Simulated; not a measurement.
# Relaxation around Zn on the S site in Al₂ZnS₄

Zn on the S site in Al₂ZnS₄, a crystal with space group Fd3̄m: charge state +2, in a supercell of 56 atoms. The atoms were relaxed with PBEsol.

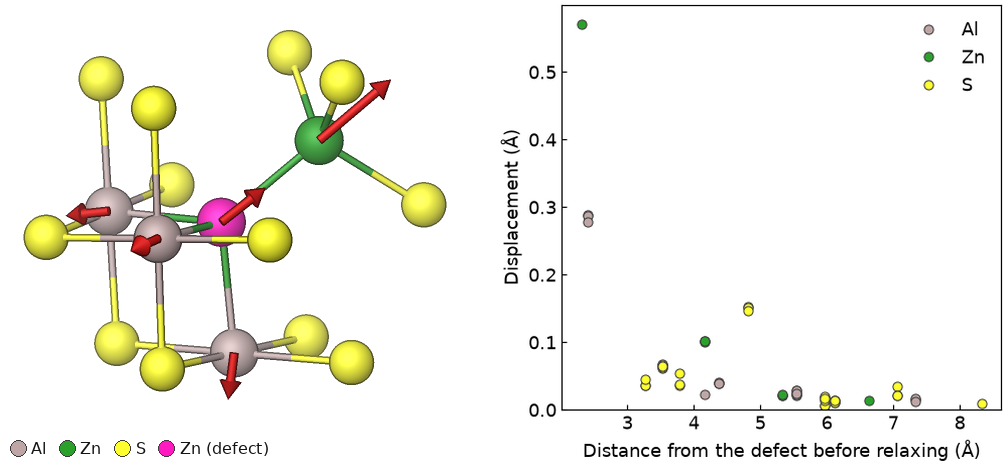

Left: the surroundings of the defect before relaxing, with arrows 3 times as long as the displacements. Right: how far each other atom moves.

The nearest neighbours of the Zn atom are one Zn and three Al. Their distance from it grows from 2.38 to 2.80 Å on average. Zn itself leaves the site's centre by 0.35 Å. The largest displacement of another atom is 0.57 Å; beyond 5.0 Å, half the shortest distance between a defect and its periodic image, no atom moves by more than 0.04 Å.

Cost of the run (relaxation of atoms, PBEsol, Al16Zn9S31, 56 atoms, charge +2, k-mesh 1×1×1, cutoff 420 eV): 51 s of wall time on 4 threads of Arm Neoverse V2, shared host.
